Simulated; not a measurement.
# HBr: a trial structure relaxed, part 2 of 3

Where does HBr go from the start given, structure reported for this formula (Cmc2_1, No. 36)?

DFT PBE, scalar-relativistic, plane waves, PAW.

## (3) Rough relaxation on the coarse mesh (candidate A)

Input file input.yaml:

```yaml
crystal:
  lattice:
    - [3.06, -2.72, 0.0]
    - [3.06, 2.72, 0.0]
    - [0.0, 0.0, 5.614]
  atoms:
    - { symbol: H, position: [0.925, 0.075, 0.821] }
    - { symbol: H, position: [0.075, 0.925, 0.321] }
    - { symbol: Br, position: [0.75, 0.25, 0.0] }
    - { symbol: Br, position: [0.25, 0.75, 0.5] }
basis:
  ecutwfc: 420
kpoints:
  mp_grid: { grid: [4, 4, 4] }
hamiltonian:
  xc: pbe
scf:
  occupations: { method: gaussian, width: 0.1 }
  lower_state_search: "off"
output:
  forces: true
  stress: true
  eigenvalues: true
relax:
  adjacent_minimum: "off"
  f_tol: 0.04
  max_steps: 70
  cell: { stress_tol: 0.4 }
```

Started as:

```console
dft run input.yaml --threads 1 --pin off --max-ram 2560MiB --backend cpu --events-out ev --progress --plain --runs-dir out
```

Log:

```text
Warning: RAYON_NUM_THREADS=1 ignored (pool sized by the plan → 1); use --threads N
Engine: dft, x86_64-unknown-linux-gnu
Pseudopotentials: kind: paw
Pseudopotential: H, paw, valence charge 1, recommended cutoff 420 eV (normal), H.paw
Pseudopotential: Br, paw, valence charge 7, recommended cutoff 420 eV (normal), Br.paw
Functional definition: PBE
  parameter kappa = 0.804
  parameter beta = 0.06672455060314922
  exchange = pbe_x(kappa = kappa, mu = beta*pi^2/3)
  correlation = pbe_c(beta = beta)
Crystal: 4 atoms, lattice volume = 93.453 Å³
Basis set: ecut = 420 eV, 1825 PW (Γ), exchange–correlation on 60×60×80 points (8 copies of the dense FFT grid, shifted against one another)
Bands: 12, of which v1, the nominal top of the filled ones, is band 8 counted from 1 (7 counted from 0)
Symmetry: 4 space group operations
Space group: Cmc21 (ITA 36), of the structure as read, at distance tolerance 4.5e-5 Å
k-points: 21 of 64 (time reversal used)
Non-local potential: H, projectors of the file, l = 0: 2, l = 1: 1
Non-local potential: Br, projectors of the file, l = 0: 2, l = 1: 2, l = 2: 2
PAW form: soft (Blöchl's): semilocal exchange-correlation on the pseudo side does not see the compensation charge
PAW one-centre angular grid: H, 110 points (default); XC on 64 Gauss nodes
PAW one-centre angular grid: Br, 110 points (default); XC on 64 Gauss nodes
Initial density: superposition of atomic densities (neutral atoms: chi_scale 0, normalization atom), corrected by the library's trained network
Initial wavefunctions: pseudopotential atomic-orbital guess
Functional: x = pbe(κ = 0.804, μ = 0.2195149727645171), c = pbe(β = 0.06672455060314922)
SCF iter   1: F=—  HF=-5598.945547 eV  |F-HF|=—  |Δ(HF+E_count)|=         —  Δρ=1.09e-3  dr2=5.62e-4  ethr=1.77e-3  ⟨swp⟩=6.1  Hψ=1762  notcnv=0
preconditioner: auto → none  [insulator: Δε(μ)=4.770 eV  Ē_g=12.428 eV  σ=0.100 eV  W_gap=1.00  n_scr=14 (ndim 8)  ℏωp=15.4 eV  f_vac=0.034  D(μ)=0.00/eV (n_scr^D=0)  ε∞_Penn≈2.5]
SCF iter   2: F=—  HF=-5598.946251 eV  |F-HF|=—  |Δ(HF+E_count)|=   7.04e-4  Δρ=5.25e-4  dr2=9.46e-5  ethr=3.51e-6  ⟨swp⟩=3.6  Hψ=733  notcnv=0
SCF iter   3: F=—  HF=-5598.946416 eV  |F-HF|=—  |Δ(HF+E_count)|=   1.66e-4  Δρ=1.59e-4  dr2=1.71e-5  ethr=5.91e-7  ⟨swp⟩=2.0  Hψ=382  notcnv=0
SCF iter   4: F=—  HF=-5598.946423 eV  |F-HF|=—  |Δ(HF+E_count)|=   6.20e-6  Δρ=4.76e-5  dr2=7.00e-7  ethr=1.07e-7  ⟨swp⟩=2.1  Hψ=386  notcnv=0
iter 5 did not close the SCF: its close was put off for the readings that it lacked (scf_convergence_deferred on its scf_iter line)
SCF iter   5: F=-5598.946424 eV  HF=-5598.946424 eV  |F-HF|=1.62e-8  |Δ(HF+E_count)|=   1.85e-6  Δρ=4.69e-6  dr2=8.72e-9  ethr=4.38e-9  ⟨swp⟩=2.0  Hψ=416  notcnv=0
SCF iter   6: F=-5598.946424 eV  HF=-5598.946424 eV  |F-HF|=9.35e-10  |Δ(HF+E_count)|=   1.53e-8  Δρ=1.16e-6  dr2=6.45e-10  ethr=5.45e-11  ⟨swp⟩=3.7  Hψ=1224  notcnv=0
SCF 1 converged in 6 iterations: F = -5598.946424 eV  dr2 = 6.45e-10
relax step   1: F+E_penalty+E_count = -5598.94642438 eV  Δ(F+E_penalty+E_count) = +0.000e0 eV  max|allowed force component| = 1.220e0 eV/Å  Δτ_max = 0.0000 Å  P = +3.507 GPa  Ω = 93.453 Å³  (6 SCF iters, dr2 threshold 1.00e-7 eV, accepted)
Crystal: 4 atoms, lattice volume = 100.213 Å³
Basis set: ecut = 420 eV, 1949 PW (Γ), exchange–correlation on 60×60×80 points (8 copies of the dense FFT grid, shifted against one another)
Initial density: handed on by an earlier stage of this run
Initial wavefunctions: those handed on with the density
iter 1 solved again at ethr=1.24e-4 eV; its pass at ethr=3.10e-3 eV (dr2=1.98e-2 eV) is discarded
SCF iter   1: F=—  HF=-5599.075930 eV  |F-HF|=—  |Δ(HF+E_count)|=         —  Δρ=4.85e-3  dr2=1.95e-2  ethr=1.24e-4  ⟨swp⟩=1.9  Hψ=2066  notcnv=0
preconditioner: auto → none  [insulator: Δε(μ)=4.620 eV  Ē_g=12.100 eV  σ=0.100 eV  W_gap=1.00  n_scr=16 (ndim 8)  ℏωp=14.8 eV  f_vac=0.049  D(μ)=0.00/eV (n_scr^D=0)  ε∞_Penn≈2.5]
SCF iter   2: F=—  HF=-5599.069815 eV  |F-HF|=—  |Δ(HF+E_count)|=   6.11e-3  Δρ=1.82e-3  dr2=1.96e-3  ethr=1.22e-4  ⟨swp⟩=2.8  Hψ=433  notcnv=0
SCF iter   3: F=—  HF=-5599.069530 eV  |F-HF|=—  |Δ(HF+E_count)|=   2.85e-4  Δρ=4.83e-4  dr2=1.45e-4  ethr=1.23e-5  ⟨swp⟩=2.0  Hψ=420  notcnv=0
SCF iter   4: F=—  HF=-5599.069536 eV  |F-HF|=—  |Δ(HF+E_count)|=   5.25e-6  Δρ=9.11e-5  dr2=7.53e-6  ethr=9.06e-7  ⟨swp⟩=2.7  Hψ=427  notcnv=0
SCF iter   5: F=-5599.069537 eV  HF=-5599.069537 eV  |F-HF|=6.64e-8  |Δ(HF+E_count)|=   1.59e-6  Δρ=2.03e-5  dr2=3.66e-7  ethr=2.50e-9  ⟨swp⟩=6.2  Hψ=1715  notcnv=0
SCF 2 converged in 5 iterations: F = -5599.069537 eV  dr2 = 3.66e-7
relax step   2: F+E_penalty+E_count = -5599.06953720 eV  Δ(F+E_penalty+E_count) = -1.231e-1 eV  max|allowed force component| = 3.563e-1 eV/Å  Δτ_max = 0.0326 Å  P = +1.053 GPa  Ω = 100.213 Å³  energy of the carried Pulay correction = -2.248e-3 eV  (5 SCF iters, dr2 threshold 4.00e-7 eV, accepted)
Crystal: 4 atoms, lattice volume = 105.741 Å³
Basis set: ecut = 420 eV, 2065 PW (Γ), exchange–correlation on 60×60×80 points (8 copies of the dense FFT grid, shifted against one another)
iter 1 solved again at ethr=9.05e-4 eV; its pass at ethr=3.10e-3 eV (dr2=1.45e-1 eV) is discarded
SCF iter   1: F=—  HF=-5599.112661 eV  |F-HF|=—  |Δ(HF+E_count)|=         —  Δρ=1.73e-2  dr2=1.47e-1  ethr=9.05e-4  ⟨swp⟩=1.0  Hψ=2127  notcnv=0
preconditioner: auto → none  [insulator: Δε(μ)=4.759 eV  Ē_g=12.001 eV  σ=0.100 eV  W_gap=1.00  n_scr=16 (ndim 8)  ℏωp=14.4 eV  f_vac=0.096  D(μ)=0.00/eV (n_scr^D=0)  ε∞_Penn≈2.4]
SCF iter   2: F=—  HF=-5599.091617 eV  |F-HF|=—  |Δ(HF+E_count)|=   2.10e-2  Δρ=7.46e-3  dr2=2.32e-2  ethr=9.05e-4  ⟨swp⟩=2.1  Hψ=317  notcnv=0
SCF iter   3: F=—  HF=-5599.092404 eV  |F-HF|=—  |Δ(HF+E_count)|=   7.87e-4  Δρ=1.69e-3  dr2=1.94e-3  ethr=1.45e-4  ⟨swp⟩=2.3  Hψ=427  notcnv=0
SCF iter   4: F=—  HF=-5599.092287 eV  |F-HF|=—  |Δ(HF+E_count)|=   1.17e-4  Δρ=2.88e-4  dr2=6.44e-5  ethr=1.21e-5  ⟨swp⟩=2.4  Hψ=374  notcnv=0
SCF iter   5: F=—  HF=-5599.092304 eV  |F-HF|=—  |Δ(HF+E_count)|=   1.71e-5  Δρ=4.47e-5  dr2=2.89e-6  ethr=4.03e-7  ⟨swp⟩=2.5  Hψ=431  notcnv=0
SCF iter   6: F=-5599.092304 eV  HF=-5599.092304 eV  |F-HF|=1.50e-8  |Δ(HF+E_count)|=   6.86e-7  Δρ=1.26e-5  dr2=1.31e-7  ethr=2.50e-9  ⟨swp⟩=8.9  Hψ=1596  notcnv=0
SCF 3 converged in 6 iterations: F = -5599.092304 eV  dr2 = 1.31e-7
relax step   3: F+E_penalty+E_count = -5599.09230363 eV  Δ(F+E_penalty+E_count) = -2.277e-2 eV  max|allowed force component| = 2.079e-1 eV/Å  Δτ_max = 0.1951 Å  P = +0.604 GPa  Ω = 105.741 Å³  energy of the carried Pulay correction = -3.974e-3 eV  (6 SCF iters, dr2 threshold 4.00e-7 eV, accepted)
Crystal: 4 atoms, lattice volume = 107.815 Å³
Basis set: ecut = 420 eV, 2101 PW (Γ), exchange–correlation on 60×60×80 points (8 copies of the dense FFT grid, shifted against one another)
iter 1 solved again at ethr=1.80e-4 eV; its pass at ethr=3.10e-3 eV (dr2=2.88e-2 eV) is discarded
SCF iter   1: F=—  HF=-5599.107561 eV  |F-HF|=—  |Δ(HF+E_count)|=         —  Δρ=7.49e-3  dr2=2.89e-2  ethr=1.80e-4  ⟨swp⟩=1.1  Hψ=1970  notcnv=0
preconditioner: auto → none  [insulator: Δε(μ)=4.701 eV  Ē_g=11.949 eV  σ=0.100 eV  W_gap=1.00  n_scr=16 (ndim 8)  ℏωp=14.3 eV  f_vac=0.076  D(μ)=0.00/eV (n_scr^D=0)  ε∞_Penn≈2.4]
SCF iter   2: F=—  HF=-5599.103893 eV  |F-HF|=—  |Δ(HF+E_count)|=   3.67e-3  Δρ=3.27e-3  dr2=4.43e-3  ethr=1.80e-4  ⟨swp⟩=2.1  Hψ=369  notcnv=0
SCF iter   3: F=—  HF=-5599.104167 eV  |F-HF|=—  |Δ(HF+E_count)|=   2.74e-4  Δρ=9.69e-4  dr2=5.76e-4  ethr=2.77e-5  ⟨swp⟩=2.1  Hψ=419  notcnv=0
SCF iter   4: F=—  HF=-5599.104148 eV  |F-HF|=—  |Δ(HF+E_count)|=   1.85e-5  Δρ=9.90e-5  dr2=6.79e-6  ethr=3.60e-6  ⟨swp⟩=2.2  Hψ=383  notcnv=0
SCF iter   5: F=—  HF=-5599.104129 eV  |F-HF|=—  |Δ(HF+E_count)|=   1.93e-5  Δρ=1.50e-5  dr2=2.25e-7  ethr=2.50e-9  ⟨swp⟩=6.3  Hψ=1801  notcnv=0
SCF iter   6: F=-5599.104129 eV  HF=-5599.104129 eV  |F-HF|=2.13e-9  |Δ(HF+E_count)|=   1.22e-9  Δρ=3.76e-6  dr2=1.06e-8  ethr=1.41e-9  ⟨swp⟩=3.0  Hψ=1015  notcnv=0
SCF 4 converged in 6 iterations: F = -5599.104129 eV  dr2 = 1.06e-8
relax step   4: F+E_penalty+E_count = -5599.10412899 eV  Δ(F+E_penalty+E_count) = -1.183e-2 eV  max|allowed force component| = 9.816e-2 eV/Å  Δτ_max = 0.0874 Å  P = -0.113 GPa  Ω = 107.815 Å³  energy of the carried Pulay correction = -4.597e-3 eV  (6 SCF iters, dr2 threshold 4.00e-7 eV, accepted)
Crystal: 4 atoms, lattice volume = 108.400 Å³
Basis set: ecut = 420 eV, 2113 PW (Γ), exchange–correlation on 60×60×80 points (8 copies of the dense FFT grid, shifted against one another)
iter 1 solved again at ethr=9.14e-7 eV; its pass at ethr=3.10e-3 eV (dr2=1.46e-4 eV) is discarded
SCF iter   1: F=—  HF=-5599.107115 eV  |F-HF|=—  |Δ(HF+E_count)|=         —  Δρ=4.75e-4  dr2=1.49e-4  ethr=9.14e-7  ⟨swp⟩=3.5  Hψ=2244  notcnv=0
preconditioner: auto → none  [insulator: Δε(μ)=4.706 eV  Ē_g=11.934 eV  σ=0.100 eV  W_gap=1.00  n_scr=16 (ndim 8)  ℏωp=14.3 eV  f_vac=0.076  D(μ)=0.00/eV (n_scr^D=0)  ε∞_Penn≈2.4]
SCF iter   2: F=—  HF=-5599.107113 eV  |F-HF|=—  |Δ(HF+E_count)|=   2.47e-6  Δρ=2.19e-4  dr2=2.44e-5  ethr=9.14e-7  ⟨swp⟩=2.2  Hψ=392  notcnv=0
SCF iter   3: F=—  HF=-5599.107129 eV  |F-HF|=—  |Δ(HF+E_count)|=   1.59e-5  Δρ=6.62e-5  dr2=3.06e-6  ethr=1.53e-7  ⟨swp⟩=2.6  Hψ=389  notcnv=0
SCF iter   4: F=-5599.107130 eV  HF=-5599.107130 eV  |F-HF|=4.28e-8  |Δ(HF+E_count)|=   1.49e-6  Δρ=9.16e-6  dr2=5.47e-8  ethr=2.50e-9  ⟨swp⟩=5.3  Hψ=1587  notcnv=0
SCF 5 converged in 4 iterations: F = -5599.107130 eV  dr2 = 5.47e-8
relax step   5: F+E_penalty+E_count = -5599.10713046 eV  Δ(F+E_penalty+E_count) = -3.001e-3 eV  max|allowed force component| = 7.543e-2 eV/Å  Δτ_max = 0.0047 Å  P = -0.077 GPa  Ω = 108.400 Å³  energy of the carried Pulay correction = -4.771e-3 eV  (4 SCF iters, dr2 threshold 4.00e-7 eV, accepted)
Crystal: 4 atoms, lattice volume = 111.130 Å³
Basis set: ecut = 420 eV, 2177 PW (Γ), exchange–correlation on 60×60×80 points (8 copies of the dense FFT grid, shifted against one another)
iter 1 solved again at ethr=9.56e-6 eV; its pass at ethr=3.10e-3 eV (dr2=1.53e-3 eV) is discarded
SCF iter   1: F=—  HF=-5599.112225 eV  |F-HF|=—  |Δ(HF+E_count)|=         —  Δρ=1.41e-3  dr2=1.50e-3  ethr=9.56e-6  ⟨swp⟩=3.0  Hψ=2220  notcnv=0
preconditioner: auto → none  [insulator: Δε(μ)=4.817 eV  Ē_g=11.937 eV  σ=0.100 eV  W_gap=1.00  n_scr=16 (ndim 8)  ℏωp=14.1 eV  f_vac=0.092  D(μ)=0.00/eV (n_scr^D=0)  ε∞_Penn≈2.4]
SCF iter   2: F=—  HF=-5599.112302 eV  |F-HF|=—  |Δ(HF+E_count)|=   7.67e-5  Δρ=6.26e-4  dr2=2.17e-4  ethr=9.37e-6  ⟨swp⟩=2.3  Hψ=388  notcnv=0
SCF iter   3: F=—  HF=-5599.112413 eV  |F-HF|=—  |Δ(HF+E_count)|=   1.11e-4  Δρ=2.18e-4  dr2=2.97e-5  ethr=1.36e-6  ⟨swp⟩=2.0  Hψ=379  notcnv=0
SCF iter   4: F=—  HF=-5599.112432 eV  |F-HF|=—  |Δ(HF+E_count)|=   1.97e-5  Δρ=2.51e-5  dr2=4.11e-7  ethr=1.85e-7  ⟨swp⟩=3.0  Hψ=487  notcnv=0
SCF iter   5: F=-5599.112433 eV  HF=-5599.112433 eV  |F-HF|=1.70e-9  |Δ(HF+E_count)|=   4.30e-7  Δρ=4.58e-6  dr2=2.15e-8  ethr=2.22e-9  ⟨swp⟩=7.0  Hψ=1416  notcnv=0
SCF 6 converged in 5 iterations: F = -5599.112433 eV  dr2 = 2.15e-8
relax step   6: F+E_penalty+E_count = -5599.11243280 eV  Δ(F+E_penalty+E_count) = -5.302e-3 eV  max|allowed force component| = 4.834e-3 eV/Å  Δτ_max = 0.0136 Å  P = -0.004 GPa  Ω = 111.130 Å³  energy of the carried Pulay correction = -5.567e-3 eV  (5 SCF iters, dr2 threshold 3.56e-7 eV, accepted)
Crystal: 4 atoms, lattice volume = 112.341 Å³
Basis set: ecut = 420 eV, 2197 PW (Γ), exchange–correlation on 60×60×80 points (8 copies of the dense FFT grid, shifted against one another)
iter 1 solved again at ethr=3.17e-6 eV; its pass at ethr=3.10e-3 eV (dr2=5.07e-4 eV) is discarded
SCF iter   1: F=—  HF=-5599.112884 eV  |F-HF|=—  |Δ(HF+E_count)|=         —  Δρ=8.15e-4  dr2=5.01e-4  ethr=3.17e-6  ⟨swp⟩=3.6  Hψ=2228  notcnv=0
preconditioner: auto → none  [insulator: Δε(μ)=4.871 eV  Ē_g=11.933 eV  σ=0.100 eV  W_gap=1.00  n_scr=16 (ndim 8)  ℏωp=14.0 eV  f_vac=0.100  D(μ)=0.00/eV (n_scr^D=0)  ε∞_Penn≈2.4]
SCF iter   2: F=—  HF=-5599.112896 eV  |F-HF|=—  |Δ(HF+E_count)|=   1.25e-5  Δρ=3.55e-4  dr2=6.86e-5  ethr=3.13e-6  ⟨swp⟩=2.5  Hψ=401  notcnv=0
SCF iter   3: F=—  HF=-5599.112928 eV  |F-HF|=—  |Δ(HF+E_count)|=   3.20e-5  Δρ=1.32e-4  dr2=1.00e-5  ethr=4.29e-7  ⟨swp⟩=2.0  Hψ=379  notcnv=0
SCF iter   4: F=—  HF=-5599.112940 eV  |F-HF|=—  |Δ(HF+E_count)|=   1.19e-5  Δρ=1.50e-5  dr2=1.56e-7  ethr=6.26e-8  ⟨swp⟩=3.0  Hψ=478  notcnv=0
SCF iter   5: F=—  HF=-5599.112935 eV  |F-HF|=—  |Δ(HF+E_count)|=   4.94e-6  Δρ=2.94e-6  dr2=8.04e-9  ethr=9.77e-10  ⟨swp⟩=2.0  Hψ=378  notcnv=0
SCF iter   6: F=-5599.112935 eV  HF=-5599.112935 eV  |F-HF|=1.26e-10  |Δ(HF+E_count)|=   4.13e-9  Δρ=4.73e-7  dr2=1.67e-10  ethr=1.60e-11  ⟨swp⟩=6.1  Hψ=1292  notcnv=0
SCF 7 converged in 6 iterations: F = -5599.112935 eV  dr2 = 1.67e-10
relax step   7: F+E_penalty+E_count = -5599.11293530 eV  Δ(F+E_penalty+E_count) = -5.025e-4 eV  max|allowed force component| = 1.797e-2 eV/Å  Δτ_max = 0.0081 Å  P = +0.007 GPa  Ω = 112.341 Å³  energy of the carried Pulay correction = -5.914e-3 eV  (6 SCF iters, accepted)
Basis set: ecut = 420 eV, 2197 PW (Γ), exchange–correlation on 64×64×80 points (8 copies of the dense FFT grid, shifted against one another)
Initial wavefunctions: pseudopotential atomic-orbital guess (no wavefunctions were taken with the density)
iter 1 solved again at ethr=6.17e-7 eV; its pass at ethr=3.10e-3 eV (dr2=9.88e-5 eV) is discarded
SCF iter   1: F=—  HF=-5599.121423 eV  |F-HF|=—  |Δ(HF+E_count)|=         —  Δρ=4.93e-4  dr2=2.70e-5  ethr=6.17e-7  ⟨swp⟩=3.9  Hψ=2617  notcnv=0
preconditioner: auto → none  [insulator: Δε(μ)=4.867 eV  Ē_g=11.930 eV  σ=0.100 eV  W_gap=1.00  n_scr=16 (ndim 8)  ℏωp=14.0 eV  f_vac=0.100  D(μ)=0.00/eV (n_scr^D=0)  ε∞_Penn≈2.4]
SCF iter   2: F=—  HF=-5599.123530 eV  |F-HF|=—  |Δ(HF+E_count)|=   2.11e-3  Δρ=2.46e-4  dr2=5.80e-6  ethr=1.68e-7  ⟨swp⟩=2.6  Hψ=422  notcnv=0
SCF iter   3: F=—  HF=-5599.124259 eV  |F-HF|=—  |Δ(HF+E_count)|=   7.28e-4  Δρ=3.53e-5  dr2=5.89e-7  ethr=3.63e-8  ⟨swp⟩=2.0  Hψ=420  notcnv=0
SCF iter   4: F=—  HF=-5599.124267 eV  |F-HF|=—  |Δ(HF+E_count)|=   8.43e-6  Δρ=3.93e-6  dr2=6.63e-9  ethr=3.68e-9  ⟨swp⟩=2.1  Hψ=385  notcnv=0
SCF iter   5: F=-5599.124267 eV  HF=-5599.124267 eV  |F-HF|=3.20e-9  |Δ(HF+E_count)|=   1.11e-8  Δρ=4.87e-7  dr2=1.18e-10  ethr=1.60e-11  ⟨swp⟩=6.6  Hψ=1242  notcnv=0
SCF 8 converged in 5 iterations: F = -5599.124267 eV  dr2 = 1.18e-10
relax step   8: F+E_penalty+E_count = -5599.12426722 eV  Δ(F+E_penalty+E_count) = -1.133e-2 eV  max|allowed force component| = 1.373e-2 eV/Å  Δτ_max = 0.0000 Å  P = +0.085 GPa  Ω = 112.341 Å³  stress off target by 1.62e-1 GPa  SCF on the basis re-selected at this cell (its energy is not comparable with the rows above)  (5 SCF iters)
basis re-selected at this cell: Δ(F+E_penalty+E_count) = -1.133e-2 eV, ΔP = +0.078 GPa vs the last step (what re-selecting the basis moved, of the pressure what is left beyond the Pulay correction that the steps carried, after the strain that the cell walked since its last selection, with what the two solves' SCF thresholds leave and, on support functions, any second-order correction that the steps lacked; it is no measure of the basis error at this ecutwfc). The dense FFT grid was sized anew with the basis: this SCF ran on 32×32×40 points, the steps before it on 30×30×40, so part of this shift can come from that change (see relax.cell in the input reference). This SCF's stress stands 1.62e-1 GPa from its target on what of the cell is left free (relax.cell.stress_tol is 4.00e-1 GPa) and its largest allowed force component is 1.37e-2 eV/Å (relax.f_tol is 4.00e-2 eV/Å): within both
SCF converged after 5 iterations
Free energy (F): -5599.124267 eV
Harris-Foulkes:  -5599.124267 eV  (|F-HF|=3.20e-9)
Internal energy: -5599.124267 eV  (E = F + TS)
E sigma→0 (E₀):  -5599.124267 eV
Fermi energy:    0.432967 eV
--- Per-component energies (eV) ---
  E_band       = -105.236728
  E_kinetic    = 289.333771
  E_local      = -637.094777  (includes V_loc(G=0)·N_el)
  E_nonlocal   = 143.884258
  E_hartree    = 175.000414
  E_xc         = -544.350047
  E_vxc        = -226.817275  (∫ρ·V_xc dr)
  E_paw        = -4494.443344  (= ΣΔE_a)
  E_vpaw       = -24.541554  (= ΣTr[D̂ρ^β])
  E_aug_tail   = -0.002076  (compensation charges beyond the density's cutoff)
  E_ewald      = -531.452466
  E_smearing   = -0.000000  (= −TS)
  E_closure    = 0.000000  (closes the sum)
  Σ components = -5599.124267   (vs F -5599.124267, Δ=0.00e0)
--- Forces (eV/Å), atoms counted from 1 ---
  atom   1  H      0.00000000    -0.01232713    -0.00926273
  atom   2  H      0.00000000     0.01232713    -0.00926273
  atom   3  Br     0.00000000     0.01373028     0.00926110
  atom   4  Br     0.00000000    -0.01373028     0.00926110
  max |Σ_I F_I| component: 3.27e-6 eV/Å
--- Stress (GPa, compression-positive) ---
        0.162462       0.000000       0.000000
        0.000000       0.080174       0.000000
        0.000000       0.000000       0.013069
  P = ⅓ Tr σ = 0.0852 GPa (0.852 kbar)
--- Band table (eV; the first three rows and the last of 21) ---
  k-point 0: bands = ["-15.6842", "-15.1521", "-6.3685", "-5.6250", "-2.3283", "-2.2825", "-2.1909", "-2.0011", "2.8671", "4.1018", "5.3779", "6.5485"]
  k-point 1: bands = ["-15.6112", "-15.2353", "-6.2415", "-5.7026", "-2.4454", "-2.4275", "-2.1592", "-2.0247", "3.5579", "4.3356", "5.7716", "6.4646"]
  k-point 2: bands = ["-15.4282", "-15.4282", "-5.9483", "-5.9483", "-2.5567", "-2.5567", "-2.0878", "-2.0878", "4.7836", "4.7836", "5.6683", "5.6683"]
  k-point 20: bands = ["-15.3675", "-15.3675", "-6.0254", "-6.0254", "-2.7081", "-2.7081", "-2.6427", "-2.6427", "4.6230", "4.6230", "6.8451", "6.8451"]
--- Relaxed structure (7 steps of the walk, 7 accepted, 1 SCFs on fresh bases) ---
  F+E_penalty+E_count = -5599.12426722 eV   max|allowed force component| = 1.373e-2 eV/Å   (the final SCF, on the basis selected at the relaxed cell)
  cell:  # Å, volume = 112.3408 Å³
    - [3.5110012604964025, -2.8660415461732485, 0.0]
    - [3.5110012604964025, 2.8660415461732485, 0.0]
    - [0.0, 0.0, 5.582052129594937]
  atoms:
    - { symbol: H, position: [0.9482492983242241, 0.051750701675775834, 0.8145867548506287] }
    - { symbol: H, position: [0.05175070167577589, 0.9482492983242241, 0.3145867548506287] }
    - { symbol: Br, position: [0.7738129716077292, 0.22618702839227078, 0.006413245149371312] }
    - { symbol: Br, position: [0.22618702839227073, 0.7738129716077293, 0.5064132451493714] }
```

It took 18 s on 1 thread of Intel Xeon Platinum 8375C at 2.90GHz (Ice Lake), shared host; peak memory 0.42 GiB.

Step by step:

| step | E - E(step 1) (eV/cell) | largest force component (eV/Å) | pressure (GPa) | volume (Å³) |
| --- | --- | --- | --- | --- |
| 1 | 0.0000 | 1.2202 | 3.51 | 93.45 |
| 2 | -0.1231 | 0.3563 | 1.05 | 100.21 |
| 3 | -0.1459 | 0.2079 | 0.60 | 105.74 |
| 4 | -0.1577 | 0.0982 | -0.11 | 107.82 |
| 5 | -0.1607 | 0.0754 | -0.08 | 108.40 |
| 6 | -0.1660 | 0.0048 | 0.00 | 111.13 |
| 7 | -0.1665 | 0.0180 | 0.01 | 112.34 |
| 8 | -0.1778 | 0.0137 | 0.09 | 112.34 |

Step 1 is the start. Step 8 repeats the geometry before it on a plane-wave basis chosen anew for that cell, so its energy need not be comparable with the rows above.

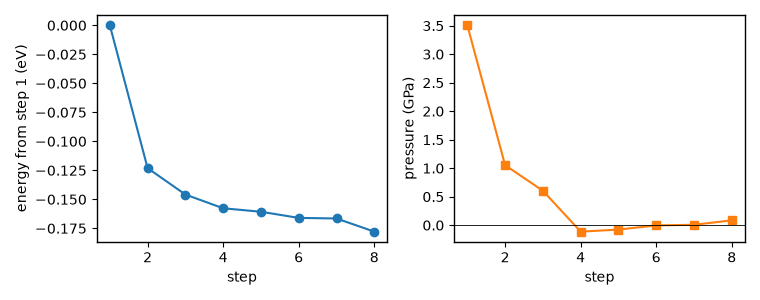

Energy and pressure along the relaxation.

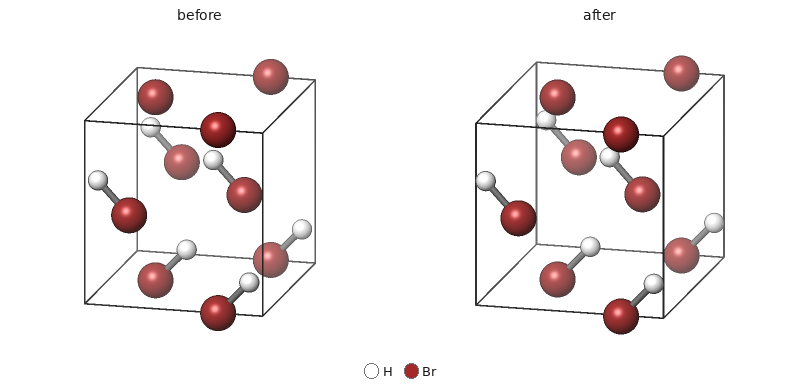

The structure before (left) and after (right) the relaxation, drawn at the same scale.

Lengths and angles in the start's conventional setting:

|  | before | after | change |
| --- | --- | --- | --- |
| a (Å) | 6.120 | 7.022 | +14.7 % |
| b (Å) | 5.440 | 5.732 | +5.4 % |
| c (Å) | 5.614 | 5.582 | -0.6 % |
| volume (Å³/atom) | 23.36 | 28.09 | +20.2 % |
| shortest distance (Å) | 1.384 | 1.465 | +5.8 % |
| space group (0.01 Å) | Cmc2_1 | Cmc2_1 | same |

The end holds layers, chains or molecules that no bond joins, and this functional has no dispersion term, so the space between them comes out too large.

The run keeps the 4 symmetry operations of the start, so it could not have lowered the symmetry.

(Part 2 of 3 ends here.)
